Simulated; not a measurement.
## Molecular dynamics of B$_{18}$N$_{19}$ (part 3 of 3)

The same run, continued: B$_{18}$N$_{19}$ (defect cell, 37 atoms in the cell); DFT r2SCAN-D3(BJ), scalar-relativistic, plane waves, PAW, PAW set soft_1, spin-polarised; cutoff 500 eV, 2×2×1 k-mesh, Fermi–Dirac smearing of 0.02 eV, collinear spins. The structure derives from a Materials Project entry. It belongs to a series of runs on one base structure; here: dynamics from the last frame of the run before.

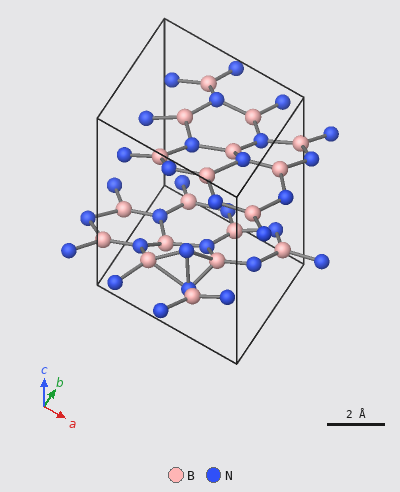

Figure 1. The geometry at step 42 of the log (ball-and-stick view of the cell of the calculation, seen at an oblique angle; bonded neighbours outside the cell are drawn too).

Trajectory as extended XYZ (Å, eV, eV/Å), 6 of the 71 frames kept, from step=0 to step=70:
```
37
Lattice="7.5057 0.0000 0.0000 -3.7528 6.5001 0.0000 0.0000 0.0000 6.8546" Properties=species:S:1:pos:R:3:forces:R:3 step=0 time_fs=0.0 energy=-10171.42229 temperature=1634.6
B     0.0069   -0.1246    5.1065    0.4264  -0.4912  -0.7101
B    -0.0797    0.1299    1.7057    2.9713  -2.2532   0.9813
N     1.2517    0.8323    1.6089   -4.0356  -1.1390  -0.4388
N     0.0274    1.2731    4.9429   -1.1516   3.7669   1.0081
B    -1.2607    2.0265    5.0244    3.5115   0.4627   0.8208
B    -1.3187    2.1933    1.7404   -0.3426   5.0126   0.6962
N    -0.0540    2.9967    1.5988   -1.4192  -2.1731   0.1616
N    -1.2665    3.4476    5.2477   -0.6500   1.2015  -0.0945
B    -2.5022    4.1944    5.2813   -1.7123   0.4621  -1.1458
B    -2.5221    4.3737    1.8624    0.4923   1.8247  -0.3201
N    -1.3371    5.1005    1.4280    1.1419  -0.3345  -0.4080
N    -2.5440    5.6381    5.0755    1.4343  -1.2892   0.8802
B     2.4309   -0.1311    5.1125   -0.5498   2.5465   0.2708
B     2.3735    0.0191    1.2706   -0.2904   0.4441   1.4797
N     3.5662    0.8666    1.1887    3.8591  -0.8310   0.5426
N     2.4538    1.3263    5.1937    1.8708   1.8630  -0.2289
B     1.2269    2.1149    5.2378   -0.1686  -2.7755  -1.4861
B     1.1569    2.2657    1.7600    0.6315  -0.0328  -0.2125
N     2.3140    2.9967    2.1135    2.2841   1.6313  -1.4669
N     1.1395    3.5483    5.3328    0.7285  -1.2633   0.1566
B    -0.0953    4.2438    5.3234    0.4986   2.0784  -0.6130
B    -0.0319    4.3941    1.4249   -0.8600   1.3577   0.3406
N     1.2281    5.1340    1.3719    1.0347  -0.1158   0.2581
N    -0.0895    5.7724    5.2831    3.5794  -3.6965   0.0020
B     5.0056   -0.0393    5.2024   -0.0798  -2.7771  -0.1719
B     4.9873    0.0652    1.3605   -1.6086   0.2170   0.5840
N     6.1830    0.8209    1.6839   -0.7137  -2.2583  -0.9894
N     5.0438    1.3730    5.1078   -0.3918  -1.9618  -0.4027
B     3.8668    2.0721    5.0892   -6.0771  -0.2672   1.9095
B     3.5925    2.2793    2.0919    1.4057  -0.8731   0.5206
N     4.9864    3.0099    2.0918   -0.7409  -3.6150  -1.0871
N     3.7166    3.4728    5.2855    0.3061   0.5105  -0.2630
B     2.3896    4.1496    5.2888    3.6949   3.3337  -0.2296
B     2.5192    4.3869    1.7457   -1.8344   1.0443   1.5186
N     3.7710    5.1251    2.0159   -2.7307   1.8095  -2.2214
N     2.5615    5.6802    5.2128   -5.1909  -1.5671   0.4803
N     3.5285    0.9330    2.7703    0.6768   0.1481  -0.1215
37
Lattice="7.5057 0.0000 0.0000 -3.7528 6.5001 0.0000 0.0000 0.0000 6.8546" Properties=species:S:1:pos:R:3:forces:R:3 step=14 time_fs=14.0 energy=-10168.74644 temperature=1199.5
B    -0.0075   -0.1792    4.8665   -1.7209  -1.8764   2.7866
B     0.0749    0.0432    1.8451   -4.3854   2.6122  -1.7967
N     1.1995    0.8700    1.5147    0.1054  -0.2475   1.7276
N    -0.0210    1.2911    4.9173    0.9374  -1.7116  -0.8284
B    -1.2347    1.9659    5.0181   -2.4091   1.7629   1.6418
B    -1.2867    2.3959    1.7970   -1.2998  -4.2210  -1.2882
N    -0.1149    3.0740    1.4462    1.9805   0.3564   2.5287
N    -1.2306    3.4341    5.4248    2.3646  -1.2769  -2.6144
B    -2.4564    4.0256    5.3009   -0.0745   4.4310   0.1108
B    -2.5371    4.4167    1.8252   -2.2004  -1.2181   0.8155
N    -1.3209    5.1982    1.5550   -2.4032   0.2833  -0.6626
N    -2.5830    5.4941    5.0777    2.4381   4.5507  -0.0747
B     2.3506   -0.0484    5.2819    1.5258  -1.4846  -1.4016
B     2.3871    0.1165    1.3299    0.2874   0.1126   1.4178
N     3.6883    0.8528    1.3085   -0.3049  -0.5222  -1.5899
N     2.4341    1.4756    5.2393   -3.2321  -6.6107   0.4435
B     1.1677    2.0311    5.1258    0.1393   4.4889  -0.1041
B     1.1415    2.3309    1.8622    0.3082   0.8571  -4.1732
N     2.3994    3.0505    1.8730   -1.0174  -1.2228  -0.0545
N     1.2544    3.5316    5.1532   -1.1056  -0.2495   0.0187
B    -0.0411    4.3187    5.1504    1.0578  -1.7040   2.6130
B    -0.1204    4.5437    1.3904    3.5750  -2.2951   0.0212
N     1.2195    5.1704    1.2922   -1.6874   2.5074  -0.0949
N    -0.0881    5.7926    5.3862   -1.0537  -3.0177  -1.1716
B     4.9513   -0.1567    5.1221    0.5604   0.4728   0.4968
B     5.0132    0.2054    1.3136    2.0569  -2.8644   1.4138
N     6.2387    0.8557    1.7000    0.4361   0.0842   0.0522
N     4.9765    1.2622    4.9856   -0.7028   2.1723   0.9380
B     3.6316    2.0370    5.2453    6.6035   2.0150   0.3414
B     3.6450    2.2203    1.9495   -0.9053   0.8895   1.2413
N     4.9126    2.8848    1.9811    2.1484   5.8320  -0.6892
N     3.8227    3.4963    5.5082   -3.5230  -3.9223  -0.6974
B     2.6088    4.2225    5.3364   -3.4345  -2.1019  -0.6868
B     2.3896    4.4569    1.6277    1.2790   0.0996   1.7503
N     3.6560    5.1657    2.0038    2.3003  -1.4062  -1.5684
N     2.4487    5.5757    5.1878    1.5472   4.3484  -1.6004
N     3.5735    0.9657    2.8146   -0.1912   0.0768   0.7382
37
Lattice="7.5057 0.0000 0.0000 -3.7528 6.5001 0.0000 0.0000 0.0000 6.8546" Properties=species:S:1:pos:R:3:forces:R:3 step=28 time_fs=28.0 energy=-10167.33816 temperature=1556.6
B    -0.0121   -0.2193    4.9893    1.2232   3.0748  -0.8858
B    -0.1165    0.0673    1.7715    5.5083   2.8498   0.2336
N     1.1490    0.8952    1.6833    0.4739   1.5432  -0.9908
N    -0.0465    1.2174    4.8027    0.8272   2.4490   1.5744
B    -1.2822    1.9370    5.0456    1.0744   1.3361  -1.3316
B    -1.3998    2.2695    1.7386    2.8082   5.5888  -0.6437
N    -0.0750    3.1125    1.5537   -1.6569   0.1101  -0.7350
N    -1.0553    3.3841    5.1923   -7.5231   0.8026   0.8332
B    -2.4393    4.2678    5.3299    0.7320  -3.2154  -0.5070
B    -2.7147    4.5147    1.8267    5.6973   0.9225  -1.2828
N    -1.5036    5.3061    1.5305    4.1997  -2.4424   0.6875
N    -2.4567    5.6907    5.0720   -3.9169  -4.1216   0.7088
B     2.3975   -0.0845    5.3629    3.9717  -0.5609  -0.5914
B     2.4165    0.2176    1.6150   -0.6786  -0.7917  -0.8502
N     3.7657    0.8286    1.1125   -0.7510   2.3848   2.2359
N     2.4083    1.2937    5.3684    0.7824   4.3236  -0.0395
B     1.1460    2.1368    5.0601    1.3591  -5.3649   0.1812
B     1.1849    2.4452    1.4261   -2.9088  -3.9722   2.6446
N     2.3775    3.0682    1.6365    1.4312   3.1590  -0.0847
N     1.2496    3.5302    5.0677    2.7862  -1.0711  -0.4653
B     0.0611    4.1849    5.2165   -1.9938   1.8030   0.2410
B    -0.1125    4.5588    1.4541   -3.4398  -0.0912   0.3461
N     1.1114    5.3204    1.3975    2.7813  -6.6371   0.8014
N    -0.0916    5.5974    5.4365    2.3880   2.0969  -1.7082
B     4.8852   -0.1981    4.9907    0.8407   1.6643   1.6648
B     5.0512    0.1049    1.5033   -0.8688   6.2327  -0.4143
N     6.3387    0.9050    1.7353   -7.6348  -1.8903  -0.6863
N     4.9043    1.3565    4.9281    0.5339  -2.3101   2.0477
B     3.7517    2.0642    5.4453   -2.0025  -3.2355  -1.5735
B     3.5857    2.3345    1.9708    2.3437   0.0923  -1.5446
N     4.9364    3.1706    1.8161   -1.5623  -6.9207   1.1818
N     3.7094    3.4452    5.5654    3.1013   3.6921  -1.2814
B     2.5458    4.1408    5.1416   -0.8988   2.4151   1.0135
B     2.3774    4.5555    1.6352   -0.7994  -2.5771   0.1623
N     3.6317    5.1769    1.8973   -4.4587   1.9291  -0.1585
N     2.5202    5.6559    4.9793   -3.3835  -3.4615   0.1194
N     3.5966    1.0463    2.7538   -0.3859   0.1939  -0.9023
37
Lattice="7.5057 0.0000 0.0000 -3.7528 6.5001 0.0000 0.0000 0.0000 6.8546" Properties=species:S:1:pos:R:3:forces:R:3 step=42 time_fs=42.0 energy=-10168.17958 temperature=1703.2
B    -0.0686   -0.0926    4.9701   -0.0951   0.3405  -0.9836
B    -0.0522    0.3207    1.7172   -4.4587  -3.3392   0.7580
N     1.1816    0.9985    1.7452   -1.4417  -1.8699  -0.4480
N    -0.0625    1.3463    4.8152   -0.9050  -1.9978   0.9151
B    -1.3885    1.9824    4.8351    2.1239   3.3235   1.0970
B    -1.3061    2.4113    1.6319   -4.9430  -2.5653   1.5729
N    -0.1555    3.1102    1.5721    2.9857  -1.1321  -1.9743
N    -1.3152    3.4875    4.9537    0.5293   0.9190   2.2137
B    -2.5467    4.2981    5.2714    1.8346  -0.4470  -1.8204
B    -2.7277    4.5906    1.7569    1.9841  -1.0033  -0.3609
N    -1.4047    5.2756    1.5928   -1.6321   2.1213   2.3821
N    -2.5346    5.7878    5.1255    1.3409  -3.9149   1.1849
B     2.6042   -0.2045    5.3820   -3.7040   1.5443  -0.4662
B     2.4304    0.2810    1.9770    0.1928  -1.3884  -2.7374
N     3.7720    1.0166    1.0780   -1.5834  -0.7791  -1.2067
N     2.4450    1.2486    5.3825    2.4818  -0.7753  -0.0203
B     1.2445    1.8799    5.1034   -1.9881   4.4162  -1.0346
B     1.0778    2.2980    1.3068    2.6255   4.9800   3.4833
N     2.4012    3.0833    1.4508   -0.2609  -1.8416  -0.5047
N     1.2666    3.3807    5.0200   -0.2874   1.7793   0.8373
B    -0.0067    4.1643    5.3179    0.5045  -2.5700  -3.1941
B    -0.2295    4.5381    1.5994    3.4333   0.5678  -0.5834
N     1.1141    5.2190    1.5490   -2.2174   0.4547   0.3395
N     0.0801    5.5980    5.5211   -1.7672  -0.3156  -1.2227
B     4.9300   -0.1426    4.9930    0.6749  -0.2430   1.5544
B     4.8999    0.1989    1.5931   -2.6398  -3.9563  -0.7683
N     6.0049    0.8814    1.7617    9.6580   5.3366  -0.5118
N     4.8935    1.2983    5.0392   -0.2517  -0.5732  -0.1908
B     3.6596    1.9800    5.3323    1.5610   3.4850  -0.0242
B     3.7441    2.3919    1.7109   -3.1285  -0.4340  -0.8281
N     4.9463    3.0755    1.8245    0.2466   4.4878  -0.3809
N     3.7832    3.5800    5.4342   -3.8181  -2.4475  -1.7326
B     2.5062    4.2503    4.9583   -0.5159  -2.8877   2.7275
B     2.3443    4.4584    1.5417   -0.2085   3.2419   0.7355
N     3.5310    5.3476    1.7593    2.6385  -1.5974  -0.4499
N     2.4065    5.6571    4.8153    2.0817   0.6154  -0.0147
N     3.5739    1.0877    2.5517   -1.0507  -1.5345   1.6563
37
Lattice="7.5057 0.0000 0.0000 -3.7528 6.5001 0.0000 0.0000 0.0000 6.8546" Properties=species:S:1:pos:R:3:forces:R:3 step=56 time_fs=56.0 energy=-10168.88782 temperature=1962.6
B    -0.0664   -0.0535    4.8642   -0.8667  -1.3057   1.6902
B    -0.1609    0.2501    1.7628    3.9390  -1.5106  -1.3480
N     1.1376    0.9425    1.7075    1.1654   0.0017   2.4784
N    -0.1364    1.3958    4.8757    2.0099  -0.8919  -0.6588
B    -1.4223    2.1561    4.7558    1.7706  -2.5146   3.3075
B    -1.4256    2.2526    1.7185    1.9997   5.6351  -0.5766
N    -0.0861    3.0242    1.4922   -1.5039   0.3059   2.7864
N    -1.3525    3.5766    4.9979   -0.9798  -2.7496  -1.7458
B    -2.6362    4.2285    4.9899   -0.7041   0.8801   2.6834
B    -2.5938    4.5812    1.7146    1.4325   0.1763  -0.0822
N    -1.2586    5.3050    1.8528   -2.4699  -3.9682   0.0016
N    -2.5807    5.6473    5.1696   -0.6437   2.1005  -1.5249
B     2.4623   -0.1803    5.3035    1.7523   0.4003   0.0730
B     2.3913    0.1627    2.0129   -1.5433   2.9923  -0.8383
N     3.6306    1.1151    0.7912    1.8161  -2.1377   1.1293
N     2.5692    1.3050    5.2119   -3.9665  -1.0926  -0.5119
B     1.2158    1.9762    5.0778    0.7639   0.1120   0.1203
B     1.2214    2.4637    1.8016   -1.3849  -2.6324  -4.1920
N     2.4089    3.1433    1.3607   -1.0798   2.0058   2.2158
N     1.2466    3.4127    5.1621   -3.8159  -0.6004  -1.1094
B    -0.0314    4.0610    5.1519   -0.0393   4.1223   1.3848
B    -0.0880    4.4287    1.7272   -0.1706   1.5562  -1.2987
N     1.1327    5.2051    1.5793   -0.1098   0.4216   0.5945
N    -0.0161    5.5445    5.5067   -0.7451   0.4642  -1.9113
B     4.9385   -0.1652    5.2161   -0.4610   0.8501  -0.6837
B     4.7313    0.1114    1.6347    1.6996   3.5786   1.2403
N     6.1708    0.9118    1.7931   -5.6118  -2.3098  -0.3483
N     4.9231    1.3442    5.1356    1.2824   0.5625  -1.2929
B     3.7565    2.1561    5.1512   -2.6735  -3.8960   1.0663
B     3.6182    2.4256    1.4379    1.6495   0.3077   1.6911
N     4.9085    3.1625    1.7679   -0.3043  -2.3712  -1.1378
N     3.5388    3.5199    5.2885    6.2842   1.2319  -2.3716
B     2.3625    4.2022    5.0317    1.2445   1.9475   0.9610
B     2.4546    4.6228    1.5320   -2.1267  -3.0360  -0.7638
N     3.6608    5.2857    1.5601    1.3213   2.0048   0.9461
N     2.4217    5.6585    4.8953   -0.1366   0.3381   0.0716
N     3.5579    0.9930    2.4649    1.2064  -0.9791  -2.0459
37
Lattice="7.5057 0.0000 0.0000 -3.7528 6.5001 0.0000 0.0000 0.0000 6.8546" Properties=species:S:1:pos:R:3:forces:R:3 step=70 time_fs=70.0 energy=-10168.84306 temperature=1788.6
B    -0.1315   -0.0783    4.9343    0.2383   1.2785   0.8514
B    -0.1620    0.1780    1.6565    1.2359   2.0595   0.7890
N     1.1385    0.9459    1.8631   -0.9256  -1.1270  -0.2114
N     0.0049    1.3647    4.9197   -1.3809  -1.0965   0.1509
B    -1.2007    2.0087    5.0765   -3.2823   4.1923  -1.5360
B    -1.3229    2.4098    1.8150   -1.9387  -2.1159  -1.0627
N    -0.0828    3.0186    1.6188    2.6244   0.9071   1.2612
N    -1.3980    3.5390    4.9101    0.3262  -0.6185   0.7312
B    -2.7261    4.2649    4.9999    4.5886   1.0391  -0.1200
B    -2.4800    4.5343    1.6584    2.2459  -0.1107   2.3849
N    -1.2217    5.2029    2.1577   -2.9565   1.5009  -3.1502
N    -2.6738    5.7767    5.0716    2.7663  -3.2234   0.5855
B     2.4201   -0.0389    5.3455   -2.6200  -2.0346  -2.1067
B     2.3226    0.2444    1.9565    3.6572  -4.0066   1.6673
N     3.7235    0.9991    0.6596   -0.2910   1.7824   1.1301
N     2.4161    1.3592    5.0871    1.8616  -0.0423   0.9048
B     1.1952    2.1029    5.0194   -0.2704   0.2627   0.6271
B     1.3146    2.3163    1.7943   -3.3066   4.5336  -2.3075
N     2.4577    3.2002    1.5042    0.0333  -2.7942   0.6605
N     1.0479    3.5039    5.2181    3.2770   2.1518  -1.1898
B    -0.1703    4.2918    5.0426   -0.6273  -2.6068   1.6325
B    -0.0894    4.4472    1.7345    3.2960   2.4905   0.4791
N     1.2665    5.3549    1.6041   -2.1048  -2.9973   0.5248
N    -0.1551    5.6372    5.4405    1.0198   3.1559  -0.8620
B     4.8540   -0.1007    5.2900    1.1757   0.1455  -0.9909
B     4.8281    0.3111    1.7622   -0.6098  -4.7038  -0.7253
N     6.0394    0.9040    1.7826    6.4963   3.3800   0.1267
N     5.0323    1.3440    5.1138   -3.6820  -1.3425   1.2472
B     3.7056    1.9782    5.1521    1.0246   3.4414  -1.3879
B     3.7127    2.4250    1.4306   -1.2027  -1.9016   0.6249
N     4.9033    3.1350    1.6971    3.1456  -0.4073  -0.4065
N     3.6534    3.5029    4.9841   -3.7880  -1.0696   1.2907
B     2.3635    4.2806    5.1646   -0.2459  -1.6147  -1.0221
B     2.5632    4.6136    1.5383   -1.6548   0.8660  -0.4204
N     3.9045    5.3052    1.4758   -6.1399   0.6874  -0.2952
N     2.3635    5.7397    5.0454   -0.3858  -2.2116   0.6000
N     3.6229    0.9306    2.2769   -1.5990   2.1503  -0.4749
```

Summary:

- outcome: finished
- mean temperature over the second half: 1674 K
- trajectory: 70 steps, 70 fs
- ensemble: nvt_langevin
- temperature in the input: 1680.0 K
- time step: 1 fs
- electrons treated: 149
- potential energy (free energy of the electrons) (last step): −10168.8431 eV
- Fermi energy (last step): 5.148 eV
- net moment of the cell (last step): 1.00 μB
- integrated absolute moment (last step): 1.24 μB
- largest force (length of the vector) (last step): 7.324 eV/Å
- hardware: 4 threads of Arm Neoverse V1, 24 GiB of memory available, shared host
- wall time: 42 min (CPU time 2.8 h)
- peak memory: 1.9 GiB

Notes on the run: the dispersion correction has no parameters fitted for this combination and takes those fitted for r2SCAN with other terms. The k-point mesh may be coarse for a cell of this size, so the results may not be converged. So short a trajectory is not equilibrated. The logged temperature at the start can lie below the typed one, since it is counted over all degrees of freedom.
